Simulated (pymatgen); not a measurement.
# Which form of AlGaO₃?

AlGaO₃ is shown here in two structures: orthorhombic Pnma with a = 5.010 Å, b = 7.448 Å and c = 4.889 Å, and orthorhombic Pna2₁ with a = 5.002 Å, b = 8.601 Å and c = 9.278 Å; both cells were computed by DFT. Both are simulations from the crystal structure: Mo Kα radiation (0.7107 Å), from 1° to 17°, kinematic theory, B factors of 0.7 to 1.1 Å². Lines under 1 % of the strongest are left out.

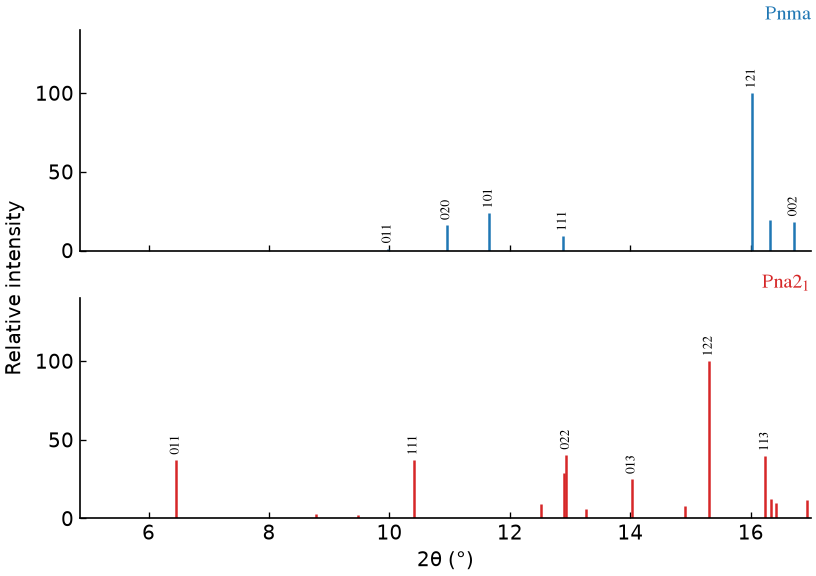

A line at 15.31° (100 %) points to Pna2₁: Pnma has none within 0.6° of it. The Pnma form takes 9.1 Å³ an atom, the Pna2₁ form 10.0 Å³. The simulation doesn't tell which of the two is stable.

Run times and hardware (pymatgen, X-ray powder pattern, AlGaO3): 2 runs, 1.3 to 1.4 s each, on 1 thread of Arm Neoverse V2, shared host.
